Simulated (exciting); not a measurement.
```
CELL_PARAMETERS angstrom
2.62911 0.00000 0.00000
1.15986 2.53203 0.00000
1.20269 0.81885 2.44347
ATOMIC_POSITIONS crystal
Mo 0.00000 0.00000 0.00000
```

Space group P-1.

Theory: Kohn-Sham DFT of a periodic cell, BP86, spin-orbit coupling, all-electron LAPW+lo, shipped species files (exciting sodium).

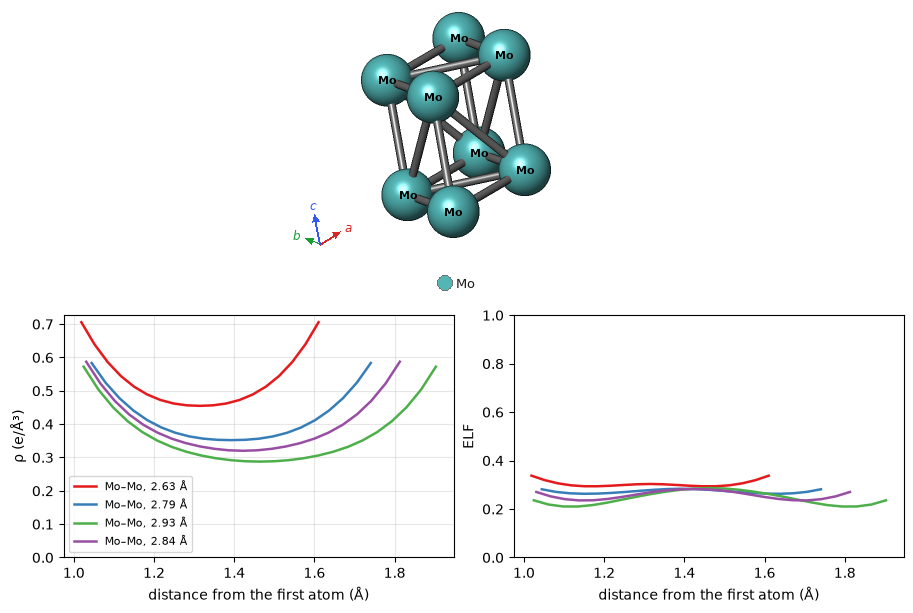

Mo. Electron density and ELF along straight lines between neighbouring atoms. The curves leave out the atomic cores. The structure is drawn too.

Compare the contacts.

Answer. Mo–Mo (2.63 Å): ρ is about 0.45 e/Å³ halfway; the ELF is about 0.30 at the midpoint (no localised pair shows between them).
Mo–Mo (2.79 Å): ρ at the midpoint is about 0.35 e/Å³; the ELF is about 0.30 at the midpoint (no localised pair shows between them).
Mo–Mo (2.93 Å): ρ is about 0.29 e/Å³ halfway; the ELF is about 0.30 at the midpoint: no localised pair shows between them.
Mo–Mo (2.84 Å): ρ is about 0.32 e/Å³ halfway; the ELF is about 0.30 at the midpoint; no shared electron pair shows on this line.

Run time: the BP86 band structure with spin-orbit coupling behind this took 4 min (wall time) on one thread of Intel Xeon 6975P-C (Granite Rapids). The host was shared with other jobs.
